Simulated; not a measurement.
**SiPH (singlet): correlated methods under varied settings at distance Si1–H3 = 5.070 Å**

Aim: run SiPH (singlet) at one geometry under a spread of methods and options, and see what each costs and gives.

The runs use an electronic-structure code, Gaussian basis; the settings change from run to run.

9 further runs of the same task are left out: 7 that didn't finish, 2 set aside as unsound or not needed.

## Step 1: The geometry

The geometry derives from a PBE0/def2-TZVP stationary point (not a proven minimum). One bond is set to the value named and the two fragments are kept rigid.

3 atoms, charge 0, spin multiplicity 1.

Atoms are counted from 1 here; the program's logs count them from 0.

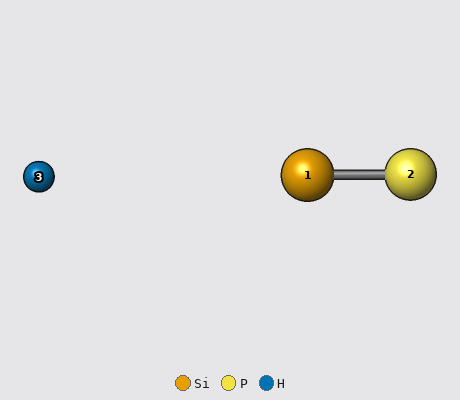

The structure; silicon amber, phosphorus yellow, hydrogen blue; atoms are numbered from 1 in the order of the file.

## Step 2: CISD/STO-3G

in.yaml

```yaml
crystal:
  periodic: [false, false, false]
  atoms:
    - {symbol: Si, position_ang: [0.000000, 0.000000, -1.041867]}
    - {symbol: P, position_ang: [0.000000, 0.000000, -2.986267]}
    - {symbol: H, position_ang: [0.000000, 0.000000, 4.028133]}
basis:
  gaussian: {orbitals: STO-3G}
hamiltonian: {pseudopotentials: {relativity: scalar}}
correlation: {active_space: {ras: {orbitals: [5, 0, 4], electrons: 10, max_holes: 2, max_particles: 2}, fixed_orbitals: true}}
scf: {lower_state_search: off}
```

Run with:

```
$ dft run in.yaml --threads 1 --pin off --events-out ev --progress --plain --max-ram 2393MiB
```

Standard output:

```text
Functional definition: HF
  name "HF"
  cite "Fock, Z. Phys. 61, 126 (1930) doi:10.1007/BF01340294"
  parent pbe
  exchange = exact_x
  correlation = 0
these checks for a lower state are left out or cut short: stability, starts, cluster_reference, orbital_swaps, neighbouring_geometries, increment
195 factors; integrals over basis functions are off by at most 1.2e-5 eV
mean field evaluation 1: about -16966.5867 eV, gradient 3.8e0 eV
mean field evaluation 2: about -16966.5898 eV, gradient 3.8e0 eV
mean field evaluation 4: about -16962.8143 eV, gradient 1.2e1 eV
mean field evaluation 8: about -16971.2262 eV, gradient 6.1e0 eV
mean field -16971.58263532 eV, -623.6941580960 hartree, gradient 3.5e-6 eV, S^2 0.000000; 0 other end points of the search recorded, 0 dependent functions left out
reference -16971.58263532 eV, -623.6941580960 hartree; 15, 15 occupied and 4, 4 virtual orbitals, 195 factors
state -16979.26100256 eV, -623.9763328878 hartree
Total energy: -16979.26100256 eV, -623.9763328878 hartree
Relativity: scalar
Checks for a lower state left out: stability, starts, cluster_reference, orbital_swaps, neighbouring_geometries, increment
```

Wall time 0.31 s (1 thread of Intel Xeon at 2.50GHz, shared host).

From the report: 561 determinants.

## Step 3: BCCD on RHF/6-31G

in.yaml

```yaml
crystal:
  periodic: [false, false, false]
  atoms:
    - {symbol: Si, position_ang: [0.000000, 0.000000, -1.041867]}
    - {symbol: P, position_ang: [0.000000, 0.000000, -2.986267]}
    - {symbol: H, position_ang: [0.000000, 0.000000, 4.028133]}
basis:
  gaussian: {orbitals: 6-31G}
magnetization: {spin_polarized: false}
correlation: {method: bccd, electrons: outside_noble_gas}
output: {forces: true}
```

Launched as before.

Standard output:

```text
Functional definition: HF
  name "HF"
  cite "Fock, Z. Phys. 61, 126 (1930) doi:10.1007/BF01340294"
  parent pbe
  exchange = exact_x
  correlation = 0
312 factors; integrals over basis functions are off by at most 1.7e-4 eV
mean field evaluation 1: about -17132.5101 eV, gradient 2.0e1 eV
mean field evaluation 2: about -17132.5155 eV, gradient 2.0e1 eV
mean field evaluation 4: about -17131.0626 eV, gradient 2.2e1 eV
mean field evaluation 8: about -17133.4350 eV, gradient 1.1e1 eV
mean field evaluation 16: about -17138.0150 eV, gradient 2.5e-4 eV
mean field evaluation 32: about -17138.0157 eV, gradient 2.4e-3 eV
mean field evaluation 64: about -17137.9814 eV, gradient 1.7e0 eV
mean field evaluation 96: about -17137.9920 eV, gradient 1.8e-1 eV
mean field evaluation 128: about -17137.9938 eV, gradient 1.4e0 eV
mean field evaluation 160: about -17137.7373 eV, gradient 1.0e0 eV
mean field evaluation 192: about -17133.8924 eV, gradient 8.9e0 eV
mean field evaluation 224: about -17133.7792 eV, gradient 6.3e-3 eV
mean field evaluation 256: about -17137.7417 eV, gradient 1.9e-2 eV
mean field evaluation 288: about -17138.0012 eV, gradient 9.3e-1 eV
mean field evaluation 320: about -17133.7792 eV, gradient 4.9e-4 eV
mean field -17138.01569080 eV, -629.8104600728 hartree, gradient 9.0e-8 eV, S^2 0.000000; 9 other end points of the search recorded, 0 dependent functions left out; unrestricted orbitals would lower it
determinant -17138.01569080 eV, -629.8104600728 hartree, with singles and doubles -17144.93118635 eV, -630.0645998465 hartree
determinant -17138.01500516 eV, -629.8104348759 hartree, with singles and doubles -17144.97493254 eV, -630.0662074893 hartree
determinant -17137.74171249 eV, -629.8003915554 hartree, with singles and doubles -17144.85389964 eV, -630.0617596125 hartree
determinant -17138.01569080 eV, -629.8104600728 hartree, with singles and doubles -17145.93082719 eV, -630.1013359699 hartree
determinant -17138.01500516 eV, -629.8104348759 hartree, with singles and doubles -17145.93019274 eV, -630.1013126544 hartree
determinant -17137.74171249 eV, -629.8003915554 hartree, with singles and doubles -17145.90737409 eV, -630.1004740842 hartree
mean field evaluation 352: about -17136.4639 eV, gradient 1.1e1 eV
mean field evaluation 384: about -17143.1696 eV, gradient 3.0e-4 eV
mean field evaluation 416: about -17143.0377 eV, gradient 9.6e-1 eV
mean field evaluation 448: about -17143.0870 eV, gradient 1.2e0 eV
mean field evaluation 480: about -17142.7526 eV, gradient 3.8e0 eV
unrestricted determinant -17143.27372099 eV, -630.0036891180 hartree, S^2 1.9030
10 core orbitals not correlated: weight in the atoms' cores, before any rotation towards them, 1.000 or more for the frozen orbitals, at most 0.000 for the correlated occupied ones
reference -17138.01500516 eV, -629.8104348759 hartree; 5, 5 occupied and 13, 13 virtual orbitals, 312 factors
second order -7.85649386 eV of doubles, -0.00000000 eV of singles
cycle   1  -7.95697756 eV  change   -4.2e-2 eV  update   6.0e-2
cycle   2  -7.91358469 eV  change    4.3e-2 eV  update   2.9e-2
cycle   3  -7.89632351 eV  change    1.7e-2 eV  update   5.3e-3
cycle   4  -7.89009587 eV  change    6.2e-3 eV  update   2.0e-3
cycle   5  -7.88887924 eV  change    1.2e-3 eV  update   1.2e-3
cycle   6  -7.88812906 eV  change    7.5e-4 eV  update   8.8e-4
cycle   7  -7.88880356 eV  change   -6.7e-4 eV  update   6.5e-4
cycle   8  -7.89064953 eV  change   -1.8e-3 eV  update   4.2e-4
cycle   9  -7.89129565 eV  change   -6.5e-4 eV  update   2.1e-4
cycle  10  -7.89149023 eV  change   -1.9e-4 eV  update   1.2e-4
cycle  11  -7.89154685 eV  change   -5.7e-5 eV  update   6.6e-5
cycle  12  -7.89155966 eV  change   -1.3e-5 eV  update   3.1e-5
cycle  13  -7.89155460 eV  change    5.1e-6 eV  update   1.3e-5
cycle  14  -7.89156909 eV  change   -1.4e-5 eV  update   7.5e-6
cycle  15  -7.89156952 eV  change   -4.3e-7 eV  update   3.2e-6
cycle  16  -7.89157361 eV  change   -4.1e-6 eV  update   1.3e-6
cycle  17  -7.89157474 eV  change   -1.1e-6 eV  update   6.6e-7
cycle  18  -7.89157331 eV  change    1.4e-6 eV  update   3.6e-7
cycle  19  -7.89157333 eV  change   -2.0e-8 eV  update   2.3e-7
cycle  20  -7.89157011 eV  change    3.2e-6 eV  update   5.6e-7
cycle  21  -7.89156719 eV  change    2.9e-6 eV  update   3.6e-7
cycle  22  -7.89156470 eV  change    2.5e-6 eV  update   1.8e-7
WARN: the results are in doubt because among natural orbitals full CI differs from the method by -0.441 eV
the calculation of the forces begins
Total energy: -17145.90656986 eV, -630.1004445295 hartree
Atom 0 at     0.000000     0.000000    -1.041867 Å, force    -0.000000    -0.000000     3.932399 eV/Å
Atom 1 at     0.000000     0.000000    -2.986267 Å, force     0.000000     0.000000    -3.909755 eV/Å
Atom 2 at     0.000000     0.000000     4.028133 Å, force     0.000000    -0.000000    -0.022645 eV/Å
Dipole moment:    -0.000000    -0.000000     0.305062 e Å
In doubt: among natural orbitals full CI differs from the method by -0.441 eV
```

Wall time 8 s (1 thread of Intel Xeon at 2.50GHz, shared host).

From the report: correlation -7.8916 eV; largest double amplitude 0.89. The program marks this result as in doubt; its last lines say why.

## Step 4: MRCISD+Q(6,4)/def2-SVP

in.yaml

```yaml
crystal:
  periodic: [false, false, false]
  atoms:
    - {symbol: Si, position_ang: [0.000000, 0.000000, -1.041867]}
    - {symbol: P, position_ang: [0.000000, 0.000000, -2.986267]}
    - {symbol: H, position_ang: [0.000000, 0.000000, 4.028133]}
basis:
  gaussian: {orbitals: def2-SVP}
correlation: {method: fic_mrcisd_q, electrons: outside_noble_gas, active_space: {window: {electrons: 6, orbitals: 4}}}
```

Same command.

Standard output:

```text
Functional definition: HF
  name "HF"
  cite "Fock, Z. Phys. 61, 126 (1930) doi:10.1007/BF01340294"
  parent pbe
  exchange = exact_x
  correlation = 0
377 factors; integrals over basis functions are off by at most 9.7e-4 eV
mean field evaluation 1: about -17129.9706 eV, gradient 2.0e1 eV
mean field evaluation 2: about -17129.9719 eV, gradient 2.0e1 eV
mean field evaluation 4: about -17128.9371 eV, gradient 2.2e1 eV
mean field evaluation 8: about -17134.8764 eV, gradient 2.8e-3 eV
mean field evaluation 16: about -17134.9547 eV, gradient 4.7e-1 eV
mean field evaluation 32: about -17134.8764 eV, gradient 1.7e-6 eV
mean field evaluation 64: about -17134.9964 eV, gradient 3.6e-1 eV
mean field evaluation 96: about -17134.5770 eV, gradient 1.1e-2 eV
mean field -17134.99788216 eV, -629.6995576507 hartree, gradient 2.1e-6 eV, S^2 0.000000; 10 other end points of the search recorded, 0 dependent functions left out; unrestricted orbitals would lower it
reference -17134.87637785 eV, -629.6950924496 hartree; 15, 15 occupied and 26, 26 virtual orbitals, 377 factors
state -17140.12555460 eV, -629.8879961372 hartree
contracted CI cycle   1: correlation 0.00000000 eV, 0.0000000000 hartree, residual 1.50e1 eV
contracted CI cycle   2: correlation -4.63356572 eV, -0.1702803994 hartree, residual 2.38e0 eV
contracted CI cycle   3: correlation -4.79978314 eV, -0.1763887769 hartree, residual 6.93e-1 eV
contracted CI cycle   4: correlation -4.81320309 eV, -0.1768819509 hartree, residual 2.30e-1 eV
contracted CI cycle   5: correlation -4.81482622 eV, -0.1769416002 hartree, residual 8.30e-2 eV
contracted CI cycle   6: correlation -4.81502977 eV, -0.1769490803 hartree, residual 2.61e-2 eV
contracted CI cycle   7: correlation -4.81504889 eV, -0.1769497828 hartree, residual 8.40e-3 eV
contracted CI cycle   8: correlation -4.81505072 eV, -0.1769498503 hartree, residual 2.71e-3 eV
contracted CI cycle   9: correlation -4.81505093 eV, -0.1769498577 hartree, residual 9.34e-4 eV
state -17140.12555460 eV, -629.8879961372 hartree; corrected -17145.54756126 eV, -630.0872512069 hartree
WARN: 2 active orbitals are nearly empty or full. The corrections depend on them more than the energy does, and are more stable in an active space without them
Total energy: -17145.54756126 eV, -630.0872512069 hartree
```

Run time: 5.5 s. Hardware: 1 thread of Intel Xeon at 2.50GHz, shared host.

From the report: 4 determinants; active occupations 2.00, 2.00, 1.00, 1.00. The report marks this result as in doubt.

## Step 5: CCSDT(Q)/B on UHF/STO-3G

in.yaml

```yaml
crystal:
  periodic: [false, false, false]
  atoms:
    - {symbol: Si, position_ang: [0.000000, 0.000000, -1.041867]}
    - {symbol: P, position_ang: [0.000000, 0.000000, -2.986267]}
    - {symbol: H, position_ang: [0.000000, 0.000000, 4.028133]}
basis:
  gaussian: {orbitals: STO-3G, point_charges: [{charge: -1.00, position_ang: [2.528, 0.535, -0.002]}]}
magnetization: {spin_polarized: true, initial_magnetization: 0}
correlation: {method: ccsdt_q_b, electrons: valence}
scf: {lower_state_search: off}
```

Same command.

Standard output:

```text
Functional definition: HF
  name "HF"
  cite "Fock, Z. Phys. 61, 126 (1930) doi:10.1007/BF01340294"
  parent pbe
  exchange = exact_x
  correlation = 0
these checks for a lower state are left out or cut short: stability, starts, cluster_reference, orbital_swaps, neighbouring_geometries, increment
308 factors; integrals over basis functions are off by at most 2.8e-8 eV
mean field evaluation 1: about -16935.3004 eV, gradient 1.9e1 eV
mean field evaluation 2: about -16935.3043 eV, gradient 1.9e1 eV
mean field evaluation 4: about -16938.6515 eV, gradient 3.5e0 eV
mean field evaluation 8: about -16938.5477 eV, gradient 1.3e1 eV
mean field evaluation 16: about -16947.1774 eV, gradient 9.2e0 eV
mean field -16949.51077792 eV, -622.8830322975 hartree, gradient 2.2e-6 eV, S^2 1.503987; 0 other end points of the search recorded, 0 dependent functions left out
10 core orbitals not correlated: weight in the atoms' cores, before any rotation towards them, 1.000 or more for the frozen orbitals, at most 0.000 for the correlated occupied ones
reference -16949.51077792 eV, -622.8830322975 hartree; 5, 5 occupied and 4, 4 virtual orbitals, 308 factors
second order -1.18725313 eV of doubles, -0.00000000 eV of singles
cycle   1  -1.44646857 eV  change   -2.6e-1 eV  update   9.9e-2
cycle   2  -1.77682869 eV  change   -3.3e-1 eV  update   7.1e-2
cycle   3  -2.13502517 eV  change   -3.6e-1 eV  update   5.5e-2
cycle   4  -2.20076952 eV  change   -6.6e-2 eV  update   3.0e-2
cycle   5  -2.24136183 eV  change   -4.1e-2 eV  update   2.1e-2
cycle   6  -2.29349198 eV  change   -5.2e-2 eV  update   1.7e-2
cycle   7  -2.28446475 eV  change    9.0e-3 eV  update   1.7e-2
cycle   8  -2.31178498 eV  change   -2.7e-2 eV  update   1.6e-2
cycle   9  -2.36602307 eV  change   -5.4e-2 eV  update   1.5e-2
cycle  10  -2.40089477 eV  change   -3.5e-2 eV  update   1.4e-2
cycle  11  -2.44465237 eV  change   -4.4e-2 eV  update   9.6e-3
cycle  12  -2.44122537 eV  change    3.4e-3 eV  update   6.1e-3
cycle  13  -2.47051613 eV  change   -2.9e-2 eV  update   4.3e-3
cycle  14  -2.45577003 eV  change    1.5e-2 eV  update   3.5e-3
cycle  15  -2.45977471 eV  change   -4.0e-3 eV  update   1.8e-3
cycle  16  -2.45787618 eV  change    1.9e-3 eV  update   1.0e-3
cycle  17  -2.45983747 eV  change   -2.0e-3 eV  update   7.3e-4
cycle  18  -2.45994585 eV  change   -1.1e-4 eV  update   3.5e-4
cycle  19  -2.45986234 eV  change    8.4e-5 eV  update   1.6e-4
cycle  20  -2.45977200 eV  change    9.0e-5 eV  update   9.6e-5
cycle  21  -2.45958806 eV  change    1.8e-4 eV  update   5.7e-5
cycle  22  -2.45946082 eV  change    1.3e-4 eV  update   3.1e-5
cycle  23  -2.45942816 eV  change    3.3e-5 eV  update   1.6e-5
cycle  24  -2.45942787 eV  change    2.9e-7 eV  update   8.9e-6
cycle  25  -2.45943211 eV  change   -4.2e-6 eV  update   5.8e-6
cycle  26  -2.45943283 eV  change   -7.3e-7 eV  update   2.7e-6
cycle  27  -2.45943393 eV  change   -1.1e-6 eV  update   1.8e-6
cycle  28  -2.45943388 eV  change    4.3e-8 eV  update   1.3e-6
cycle  29  -2.45943244 eV  change    1.4e-6 eV  update   8.7e-7
cycle  30  -2.45943154 eV  change    9.0e-7 eV  update   7.2e-7
cycle  31  -2.45943111 eV  change    4.3e-7 eV  update   6.5e-7
perturbative correction -0.03503789 eV, -0.0012876188 hartree
Total energy: -16952.00524692 eV, -622.9747023424 hartree
Checks for a lower state left out: stability, starts, cluster_reference, orbital_swaps, neighbouring_geometries, increment
```

Wall time 1.7 s (1 thread of Intel Xeon at 2.50GHz, shared host).

From the report: ⟨S²⟩ of the determinant 1.504 (pure singlet: 0.00); correlation -2.4945 eV; T1 0.194; largest double amplitude 0.23. The determinant is far from a pure spin state, so its energy mixes those of several spin states (harmless only where they are near-degenerate, as at dissociation).

## Step 6: NEVPT2(2,9)/6-31G

in.yaml

```yaml
crystal:
  periodic: [false, false, false]
  atoms:
    - {symbol: Si, position_ang: [0.000000, 0.000000, -1.041867]}
    - {symbol: P, position_ang: [0.000000, 0.000000, -2.986267]}
    - {symbol: H, position_ang: [0.000000, 0.000000, 4.028133]}
basis:
  gaussian: {orbitals: 6-31G}
correlation: {method: sc_nevpt2, electrons: outside_noble_gas, active_space: {window: {electrons: 2, orbitals: 9}, states: [{multiplicity: 1, weights: [1, 1, 1]}], root: 2}}
```

The command is unchanged.

Standard output:

```text
Functional definition: HF
  name "HF"
  cite "Fock, Z. Phys. 61, 126 (1930) doi:10.1007/BF01340294"
  parent pbe
  exchange = exact_x
  correlation = 0
535 factors; integrals over basis functions are off by at most 3.5e-8 eV
mean field evaluation 1: about -17132.5100 eV, gradient 2.0e1 eV
mean field evaluation 2: about -17132.5156 eV, gradient 2.0e1 eV
mean field evaluation 4: about -17131.0626 eV, gradient 2.2e1 eV
mean field evaluation 8: about -17133.4353 eV, gradient 1.1e1 eV
mean field evaluation 16: about -17138.0151 eV, gradient 2.6e-4 eV
mean field evaluation 32: about -17138.0158 eV, gradient 2.3e-3 eV
mean field evaluation 64: about -17137.7469 eV, gradient 5.6e-1 eV
mean field evaluation 96: about -17137.7778 eV, gradient 3.7e-1 eV
mean field evaluation 128: about -17131.3867 eV, gradient 2.1e1 eV
mean field -17138.01580446 eV, -629.8104642497 hartree, gradient 2.6e-6 eV, S^2 0.000000; 9 other end points of the search recorded, 0 dependent functions left out; unrestricted orbitals would lower it
reference -17138.01512110 eV, -629.8104391365 hartree; 15, 15 occupied and 13, 13 virtual orbitals, 535 factors
state -17142.79549140 eV, -629.9861145050 hartree
state -17138.80603437 eV, -629.8395046631 hartree
state -17138.52235294 eV, -629.8290795630 hartree
state -17142.79549140 eV, -629.9861145050 hartree; corrected -17145.57964723 eV, -630.0884303444 hartree
state -17138.80603437 eV, -629.8395046631 hartree; corrected -17140.80009779 eV, -629.9127851421 hartree
state -17138.52235294 eV, -629.8290795630 hartree; corrected -17141.11506681 eV, -629.9243600403 hartree
WARN: 5 active orbitals are nearly empty or full. The corrections depend on them more than the energy does, and are more stable in an active space without them
Total energy: -17141.11506681 eV, -629.9243600403 hartree
```

Run time: 61 s. Hardware: 1 thread of Intel Xeon at 2.50GHz, shared host.

From the report: 81 determinants; active occupations (of the averaged states) 1.00, 0.33, 0.33, 0.33, 0.00, 0.00, 0.00, 0.00, 0.00. The report marks this result as in doubt.

(Continued in part 2 of 2.)
